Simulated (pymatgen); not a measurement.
# Mn₅C₂: X-ray and neutron lines compared

Mn₅C₂ in the monoclinic space group C2/c; a = 11.672 Å, b = 4.586 Å, c = 5.097 Å and β = 97.7°. The two patterns below are simulations from the same structure, for Cu Kα radiation (1.5418 Å) and neutrons of 2.0775 Å (without magnetic scattering). The axis d doesn’t depend on the wavelength, so lines of the same planes stand at the same place.

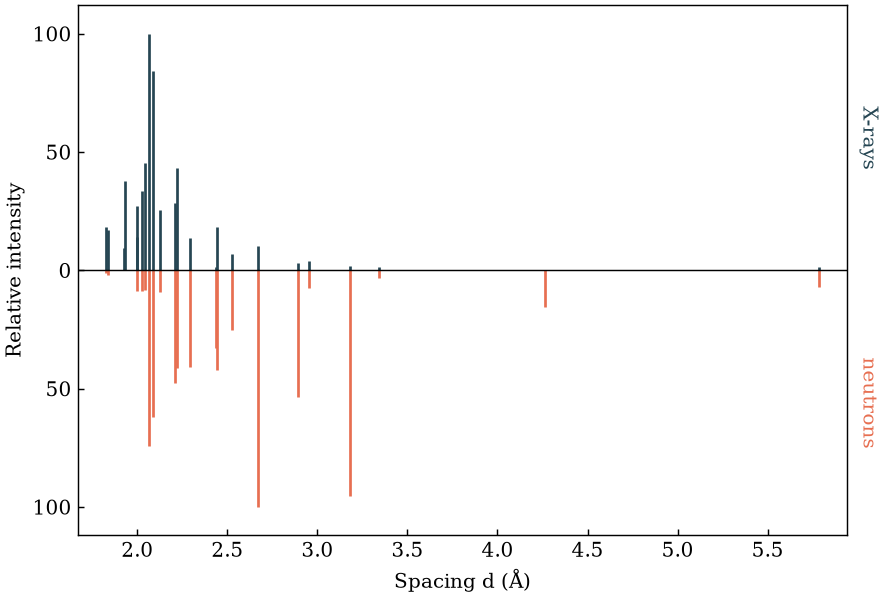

In the range that both cover, (510) (d = 2.066 Å) is the strongest line with X-rays and (311̄) (d = 2.671 Å) with neutrons. (111) goes from 2 % with X-rays to 95 % with neutrons. (402̄) goes from 45 % with X-rays to 8 % with neutrons. X-rays scatter from electrons, so Mn with 25 of them outweighs C with 6, and the atoms' scattering falls off towards small d. Neutrons scatter from nuclei, without such a fall-off, and with scattering lengths that have nothing to do with the number of electrons: −3.7 fm for Mn and 6.6 fm for C. The negative sign of Mn means a phase opposite to that of the other nuclei. The X-ray pattern was computed with the atoms at rest, the neutron pattern with B factors of 0.3 to 0.5 Å². Both patterns are scaled to their strongest line in the range shown; lines under about 1 % are missing.

Wall times of the underlying runs (pymatgen, Mn5C2), all on 1 thread of Arm Neoverse V1, shared host:

| run | wall time |
| --- | --- |
| X-ray powder pattern | 1.4 s |
| neutron powder pattern | 1.6 s |
